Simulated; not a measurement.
**Run report: BN, single-point calculation**

- system: BN (2 atoms in the cell)
- method: DFT LDA+D3(BJ), scalar-relativistic, plane waves, PAW, PAW set soft_1, no spin polarisation

The structure derives from a Materials Project entry. Figures and captions count atoms from 1; the log counts them from 0 in places.

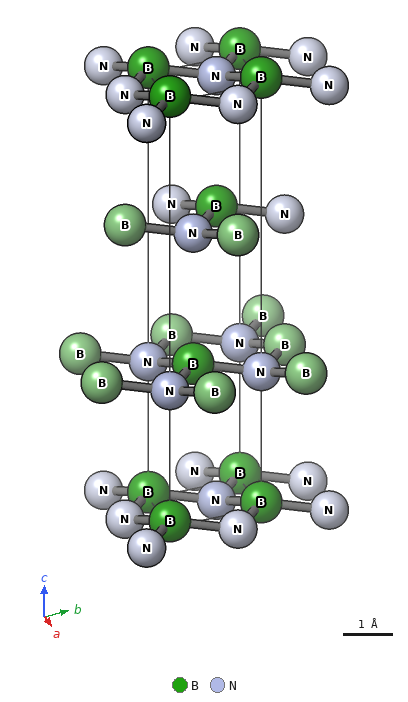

Figure 1. The structure as given in the input (ball-and-stick view of the cell 3 times as large as that of the calculation, set on its symmetry axes, seen slightly off an axis; neighbours outside the cell are drawn fainter). Near neighbours in the crystal (not all of them lie inside the picture): B has 3 N at 1.43 Å; N has 3 B at 1.43 Å.

## The input
```yaml
crystal:
  lattice:
    - [1.2244082419, 0.706912428, 2.9814331897]
    - [-1.2244082419, 0.706912428, 2.9814331897]
    - [0.0, -1.4138248561, 2.9814331897]
  atoms:
    - { symbol: B, position: [0.0141240959, 0.0141240959, 0.0141240959] }
    - { symbol: "N", position: [0.3215242057, 0.3215242057, 0.3215242057] }
basis:
  ecutwfc: 520.0
kpoints:
  mp_grid: { grid: [12, 12, 12] }
hamiltonian:
  xc: lda
  pseudopotentials: { kind: paw, paw: { folder: soft_1 } }
  dispersion: d3bj
scf:
  occupations: { method: gaussian, width: 0.05 }
output:
  forces: true
  stress: true
  eigenvalues: true
  write_density: true
  write_potential: true
  elf: true
  volumetric_format: npy
```

Launched with:
```bash
dft run input.yaml --threads 1 --pin off --max-ram 2048MiB --backend cpu --events-out ev --progress --plain --runs-dir out
```

## Output
```
Warning: [file] the record states the generating functional pbe (its physics header spells it `PBE`), which answers neither for hamiltonian.xc's functional nor for the lda family's — results may be inconsistent (PPs are generated against a specific XC)
Warning: [file] the record states the generating functional pbe (its physics header spells it `PBE`), which answers neither for hamiltonian.xc's functional nor for the lda family's — results may be inconsistent (PPs are generated against a specific XC)
Warning: the engine holds no damping parameters fitted to this dispersion correction and functional, so the run takes those fitted to pbe (hamiltonian.dispersion, under Limitations)
Engine: dft, x86_64-unknown-linux-gnu
Pseudopotentials: kind: paw
Pseudopotential: B, paw, valence charge 3, recommended cutoff 420 eV (normal), [file]
Pseudopotential: N, paw, valence charge 5, recommended cutoff 420 eV (normal), [file]
Functional definition: SPW92
  exchange = slater_x
  correlation = pw_c
Crystal: 2 atoms, lattice volume = 15.483 Å³
Basis set: ecut = 520 eV, 407 PW (Γ)
Bands: 8, of which v1, the nominal top of the filled ones, is band 4 counted from 1 (3 counted from 0)
Symmetry: 6 space group operations
Space group: R3m (ITA 160), of the structure as read, at distance tolerance 2.5e-5 Å
k-points: 189 of 1728 (time reversal used)
Non-local potential: B, projectors of the file, l = 0: 2, l = 1: 2, l = 2: 1
Non-local potential: N, projectors of the file, l = 0: 2, l = 1: 2, l = 2: 1
PAW form: soft (Blöchl's): semilocal exchange-correlation on the pseudo side does not see the compensation charge
PAW frozen core: B, regenerated for the run's functional, and the local potential with it (the file was generated under x = pbe(κ = 0.804, μ = 0.2195149727645171), c = pbe(β = 0.06672455060314922))
PAW frozen core: N, regenerated for the run's functional, and the local potential with it (the file was generated under x = pbe(κ = 0.804, μ = 0.2195149727645171), c = pbe(β = 0.06672455060314922))
PAW one-centre angular grid: B, 110 points (default); XC on 64 Gauss nodes
PAW one-centre angular grid: N, 110 points (default); XC on 64 Gauss nodes
Initial density: superposition of atomic densities (chi_scale 0.1, normalization cell, long waves kept (reshape's long-wave potential 0.00 eV rms))
Initial wavefunctions: pseudopotential atomic-orbital guess
Functional: x = slater, c = lda
SCF iter   1: F=—  HF=-527.820423 eV  |F-HF|=—  |Δ(HF+E_count)|=         —  Δρ=1.61e-1  dr2=3.81e0  ethr=3.10e-3  ⟨swp⟩=4.3  Hψ=10131  notcnv=0
preconditioner: auto → none  [insulator: Δε(μ)=5.621 eV  Ē_g=20.245 eV  σ=0.050 eV  W_gap=1.00  n_scr=2 (ndim 8)  ℏωp=26.7 eV  f_vac=0.000  D(μ)=0.00/eV (n_scr^D=0)  ε∞_Penn≈2.7]
SCF iter   2: F=—  HF=-526.520572 eV  |F-HF|=—  |Δ(HF+E_count)|=    1.30e0  Δρ=7.64e-2  dr2=5.07e-1  ethr=3.10e-3  ⟨swp⟩=3.0  Hψ=5024  notcnv=0
SCF iter   3: F=—  HF=-526.373087 eV  |F-HF|=—  |Δ(HF+E_count)|=   1.47e-1  Δρ=2.49e-2  dr2=5.44e-2  ethr=3.10e-3  ⟨swp⟩=2.3  Hψ=3486  notcnv=0
SCF iter   4: F=—  HF=-526.358735 eV  |F-HF|=—  |Δ(HF+E_count)|=   1.44e-2  Δρ=9.22e-3  dr2=7.11e-3  ethr=6.80e-4  ⟨swp⟩=1.6  Hψ=2621  notcnv=0
SCF iter   5: F=—  HF=-526.356921 eV  |F-HF|=—  |Δ(HF+E_count)|=   1.81e-3  Δρ=1.52e-3  dr2=1.75e-4  ethr=8.89e-5  ⟨swp⟩=2.6  Hψ=2615  notcnv=0
SCF iter   6: F=—  HF=-526.356892 eV  |F-HF|=—  |Δ(HF+E_count)|=   2.84e-5  Δρ=1.45e-4  dr2=1.58e-6  ethr=2.18e-6  ⟨swp⟩=1.9  Hψ=2199  notcnv=0
SCF iter   7: F=—  HF=-526.356893 eV  |F-HF|=—  |Δ(HF+E_count)|=   6.04e-7  Δρ=7.10e-6  dr2=2.51e-9  ethr=1.25e-9  ⟨swp⟩=9.2  Hψ=10667  notcnv=0
SCF iter   8: F=-526.356893 eV  HF=-526.356893 eV  |F-HF|=2.39e-12  |Δ(HF+E_count)|=   1.40e-9  Δρ=3.96e-7  dr2=1.27e-11  ethr=3.14e-11  ⟨swp⟩=4.4  Hψ=6711  notcnv=0
SCF 1 converged in 8 iterations: F = -526.356893 eV  dr2 = 1.27e-11
  greatest PAW one-centre occupation: 0.801 electrons in one spin orbital (limit 2), on the N atom at site 1 (counted from 0), in its partial waves of l = 0
```

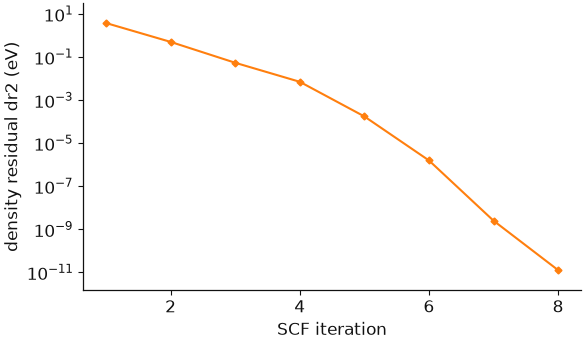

Figure 2. Convergence of the self-consistent field: density residual dr2 against the SCF iteration. The residual falls at every step.

```
SCF converged after 8 iterations
Free energy (F): -526.356893 eV
Harris-Foulkes:  -526.356893 eV  (|F-HF|=2.39e-12)
Internal energy: -526.356893 eV  (E = F + TS)
E sigma→0 (E₀):  -526.356893 eV
Fermi energy:    8.206903 eV
--- Per-component energies (eV) ---
  E_band       = -7.381333
  E_kinetic    = 183.115136
  E_local      = -276.265464  (includes V_loc(G=0)·N_el)
  E_nonlocal   = 45.539228
  E_hartree    = 89.650913
  E_xc         = -91.577181
  E_vxc        = -113.574267  (∫ρ·V_xc dr)
  E_paw        = -192.140815  (= ΣΔE_a)
  E_vpaw       = -25.497702  (= ΣTr[D̂ρ^β])
  E_aug_tail   = -0.000051  (compensation charges beyond the density's cutoff)
  E_ewald      = -284.469054
  E_disp       = -0.335483  (pairwise vdW)
  E_core_change = 0.125878  (= ΣΔE_core)
  E_smearing   = -0.000000  (= −TS)
  E_closure    = -0.000000  (closes the sum)
  Σ components = -526.356893   (vs F -526.356893, Δ=0.00e0)
--- Forces (eV/Å), atoms counted from 1 ---
  atom   1  B      0.00000000     0.00000000    -2.57916805
  atom   2  N     -0.00000000    -0.00000000     2.57916307
  max |Σ_I F_I| component: 4.98e-6 eV/Å
--- Stress (GPa, compression-positive) ---
       15.279128       0.000000      -0.000000
        0.000000      15.279128       0.000000
        0.000000       0.000000     -12.635349
  P = ⅓ Tr σ = 5.9743 GPa (59.743 kbar)
--- Band table (eV; the first three rows and the last of 189) ---
  k-point 0: bands = ["-11.9573", "2.6552", "5.3393", "5.3393", "10.8312", "18.1650", "18.1650", "20.1735"]
  k-point 1: bands = ["-11.8054", "2.7627", "4.7551", "5.0656", "11.0771", "18.0046", "18.7462", "20.1218"]
  k-point 2: bands = ["-11.3571", "2.8411", "3.5388", "4.4017", "11.6619", "17.6010", "19.6164", "20.2840"]
  k-point 188: bands = ["-11.2788", "-1.1112", "5.2612", "5.2612", "16.8821", "18.1544", "18.1544", "20.5243"]
```

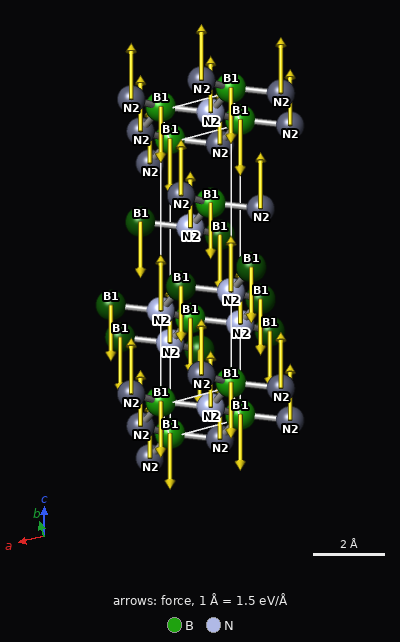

Figure 3. Forces on the atoms as yellow arrows (ball-and-stick view of the cell 3 times as large as that of the calculation, set on its symmetry axes, seen at an oblique angle; neighbours outside the cell are drawn fainter; atoms are numbered from 1 in the order of the input). The largest act on B1 (2.58 eV/Å); N2 (2.58 eV/Å). The geometry is not a stationary point of this energy.

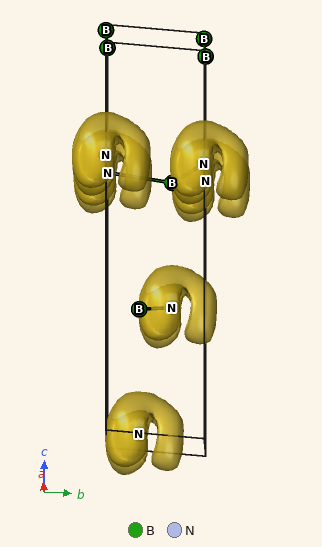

Figure 4. Isosurface of the ELF at 0.75 (yellow), seen at an oblique angle. Only the valence region is drawn (cores and ρ < 0.01 e/Å³ removed). Sticks mark near contacts. The outline is the cell set on symmetry axes. Values along the shortest contacts: In a PAW calculation such maps are meaningful between the atoms, not at the nuclei.

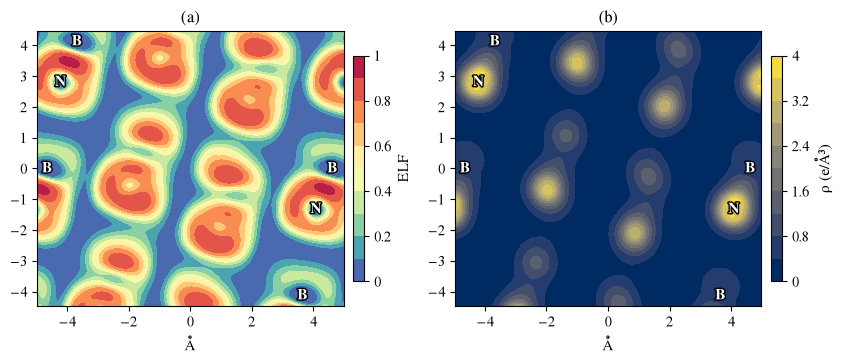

Figure 5. (a) ELF; (b) valence pseudo-density on the (111) plane of the conventional cell. Atoms in the plane: B and N. Away from the nuclei the density in this plane falls to 0.04 e/Å³ at its lowest.

## Summary

```tsv
quantity	value
outcome	converged
space group (tolerance 0.01 Å)	R3m (160)
electrons treated	8
free energy	−526.3569 eV
Fermi energy	8.207 eV
gap on the k-point mesh	4.12 eV
pressure	5.97 GPa
largest force (length of the vector)	2.579 eV/Å
hardware	1 thread of Intel Xeon (Granite Rapids), 96 GiB of memory available, shared host
wall time	3.3 s
peak memory	0.38 GiB
```

## Notes

Notes on the run: the PAW datasets were made with another functional; the dispersion correction has no parameters fitted for this combination and takes those fitted for PBE.
